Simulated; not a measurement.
**C: 5 runs along one coordinate**

System: C (P6₃/mmc, 4 atoms in the cell).
Method: DFT PBEsol+D3(BJ), scalar-relativistic, plane waves, PAW, PAW set soft_1, no spin polarisation.

The 5 runs differ only in the geometry, by a strain of the cell at fixed fractional positions. Against run 3, the strain is εxx = −0.14 η, εyy = −0.14 η and εzz = η. The structure derives from an entry of the Crystallography Open Database.

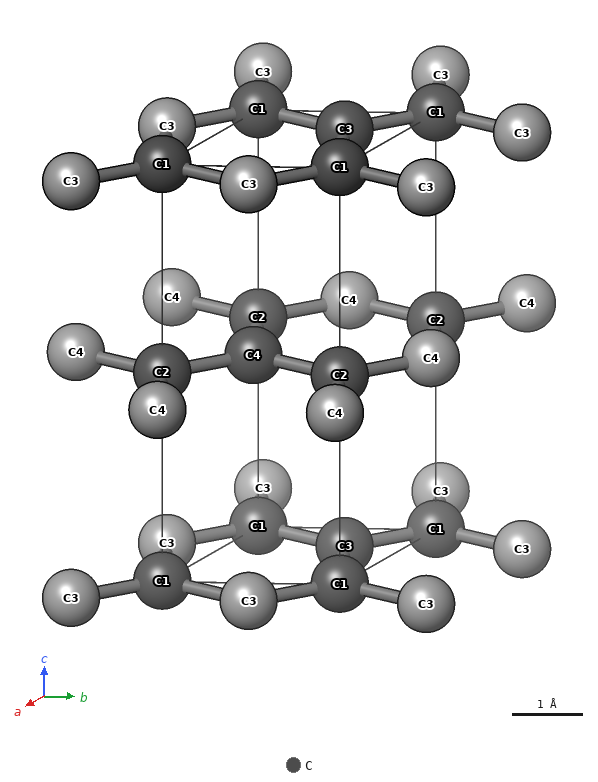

Figure 1. The structure of run 3 (ball-and-stick view of the cell of the calculation, seen at an oblique angle; neighbours outside the cell are drawn fainter; atoms are numbered from 1 in the order of the input). An atom can appear more than once, as a periodic image.

**Input of run 3**
```yaml
crystal:
  lattice:
    - [2.5412697647, 0.0, 0.0]
    - [-1.2706348823, 2.2008041741, 0.0]
    - [0.0, 0.0, 6.4024750451]
  atoms:
    - { symbol: C, position: [0.0, 0.0, 0.0025] }
    - { symbol: C, position: [0.0, 0.0, 0.5025] }
    - { symbol: C, position: [0.3333333333, 0.6666666667, 0.0025] }
    - { symbol: C, position: [0.6666666667, 0.3333333333, 0.5025] }
basis:
  ecutwfc: 520.0
kpoints:
  mp_grid: { grid: [21, 21, 8] }
hamiltonian:
  xc: pbesol
  pseudopotentials: { kind: paw, paw: { folder: soft_1 } }
  dispersion: d3bj
scf:
  occupations: { method: gaussian, width: 0.15 }
output:
  forces: true
  stress: true
  eigenvalues: true
```

Command:
```bash
dft run input.yaml --threads 2 --pin off --max-ram 4096MiB --backend cpu --events-out ev --progress --plain --runs-dir out
```

Run 2 differs from it as follows:
```diff
-    - [2.5412697647, 0.0, 0.0]
-    - [-1.2706348823, 2.2008041741, 0.0]
-    - [0.0, 0.0, 6.4024750451]
+    - [2.5594626672, 0.0, 0.0]
+    - [-1.2797313336, 2.2165596898, 0.0]
+    - [0.0, 0.0, 6.0687419302]
```

**Results, with one run withheld**

| run | strain parameter η (%) | free energy per atom, from the lowest run given (meV) | pressure (GPa) |
| --- | --- | --- | --- |
| 1 | −10.1913 | 151.36 | −35.57 |
| 2 | −5.2114 | ? | ? |
| 3 | 0.0000 | 50.73 | −25.83 |
| 4 | 5.4475 | 20.01 | −20.01 |
| 5 | 11.1411 | 0.00 | −13.81 |

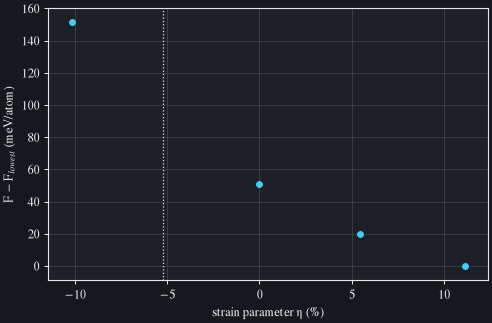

Figure 2. Free energy per atom of the runs given; the dotted line marks run 2.

What should run 2 give?

A quadratic polynomial in the coordinate, fitted to the 4 runs given, misses them by at most 1.03 meV per atom. With x = η − 1.5993, it reads F = 40.483 − 6.5242 x + 0.24317 x² (meV per atom). At run 2 it gives 96.20 meV per atom, and the run itself gives 93.54. The fit has no minimum inside this range. The fit misses that run by 2.66 meV per atom.

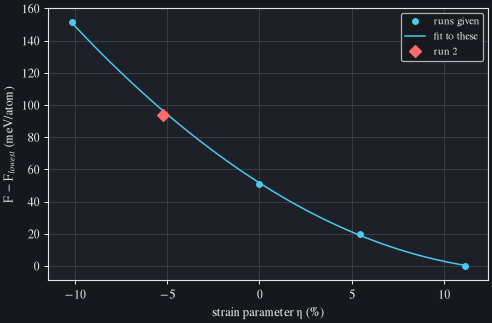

Figure 3. The fit and the withheld run.

**Output, shortened to warnings, some set-up lines, iterations and results (run 2)**
```
Warning: [file] the record states the generating functional pbe (its physics header spells it `PBE`), which answers neither for hamiltonian.xc's functional nor for the pbesol family's — results may be inconsistent (PPs are generated against a specific XC)
Basis set: ecut = 520 eV, 923 PW (Γ), exchange–correlation on 40×40×96 points (8 copies of the dense FFT grid, shifted against one another)
Symmetry: 24 space group operations
k-points: 240 of 3528
Initial density: superposition of atomic densities (chi_scale 0.1, normalization cell)
[...]
SCF iter   1: F=—  HF=-988.085490 eV  |F-HF|=—  |Δ(HF+E_count)|=         —  Δρ=1.10e-1  dr2=3.28e0  ethr=3.10e-3  ⟨swp⟩=3.9  Hψ=14448  notcnv=0
SCF iter   2: F=—  HF=-987.294714 eV  |F-HF|=—  |Δ(HF+E_count)|=   7.91e-1  Δρ=6.49e-2  dr2=1.32e0  ethr=3.10e-3  ⟨swp⟩=3.0  Hψ=7490  notcnv=0
SCF iter   3: F=—  HF=-986.728781 eV  |F-HF|=—  |Δ(HF+E_count)|=   5.66e-1  Δρ=5.94e-3  dr2=4.77e-3  ethr=3.10e-3  ⟨swp⟩=2.5  Hψ=6949  notcnv=0
SCF iter   4: F=—  HF=-986.733117 eV  |F-HF|=—  |Δ(HF+E_count)|=   4.34e-3  Δρ=6.28e-4  dr2=1.43e-4  ethr=2.98e-5  ⟨swp⟩=2.3  Hψ=5826  notcnv=0
SCF iter   5: F=—  HF=-986.733149 eV  |F-HF|=—  |Δ(HF+E_count)|=   3.11e-5  Δρ=1.30e-4  dr2=5.35e-6  ethr=8.94e-7  ⟨swp⟩=2.2  Hψ=4715  notcnv=0
SCF iter   6: F=—  HF=-986.733148 eV  |F-HF|=—  |Δ(HF+E_count)|=   3.33e-8  Δρ=1.27e-5  dr2=2.10e-8  ethr=6.25e-10  ⟨swp⟩=5.0  Hψ=17347  notcnv=0
SCF iter   7: F=-986.733149 eV  HF=-986.733149 eV  |F-HF|=2.28e-10  |Δ(HF+E_count)|=   7.05e-8  Δρ=1.16e-6  dr2=4.08e-10  ethr=1.31e-10  ⟨swp⟩=2.2  Hψ=9754  notcnv=0
SCF 1 converged in 7 iterations: F = -986.733149 eV  dr2 = 4.08e-10
SCF converged after 7 iterations
Free energy (F): -986.733149 eV
Harris-Foulkes:  -986.733149 eV  (|F-HF|=2.28e-10)
Internal energy: -986.732292 eV  (E = F + TS)
E sigma→0 (E₀):  -986.732720 eV
Entropy (-TS):   -0.000856 eV (-0.214 meV/atom)
Fermi energy:    7.172346 eV
--- Per-component energies (eV) ---
  E_band       = -23.400185
  E_kinetic    = 340.929352
  E_local      = -465.343977  (includes V_loc(G=0)·N_el)
  E_nonlocal   = 92.108921
  E_hartree    = 132.719084
  E_xc         = -183.104567
  E_vxc        = -226.238278  (∫ρ·V_xc dr)
  E_paw        = -383.530363  (= ΣΔE_a)
  E_vpaw       = -30.294376  (= ΣTr[D̂ρ^β])
  E_aug_tail   = 0.000004  (compensation charges beyond the density's cutoff)
  E_ewald      = -520.126439
  E_disp       = -0.468709  (pairwise vdW)
  E_core_change = 0.084402  (= ΣΔE_core)
  E_smearing   = -0.000856  (= −TS)
  E_closure    = 0.000000  (closes the sum)
  Σ components = -986.733149   (vs F -986.733149, Δ=0.00e0)
--- Forces (eV/Å), atoms counted from 1 ---
  atom   1  C      0.00000000     0.00000000    -0.00000000
  atom   2  C      0.00000000    -0.00000000     0.00000000
  atom   3  C     -0.00000000    -0.00000000     0.00000000
  atom   4  C     -0.00000000     0.00000000    -0.00000000
  max |Σ_I F_I| component: 1.48e-16 eV/Å
--- Stress (GPa, compression-positive) ---
      -48.977765      -0.000000       0.000000
       -0.000000     -48.977765       0.000000
        0.000000       0.000000       4.690790
  P = ⅓ Tr σ = -31.0882 GPa (-310.882 kbar)
```

The program warns: the PAW datasets were made with another functional.

Run times: 5 timed runs behind this (PBEsol+D3(BJ) single point; inputs of 4 atoms) took 2.1 to 2.5 s of wall time each (median 2.2 s), on 2 threads of Intel Xeon 6975P-C (Granite Rapids). The hosts were shared, and the program was a development build.
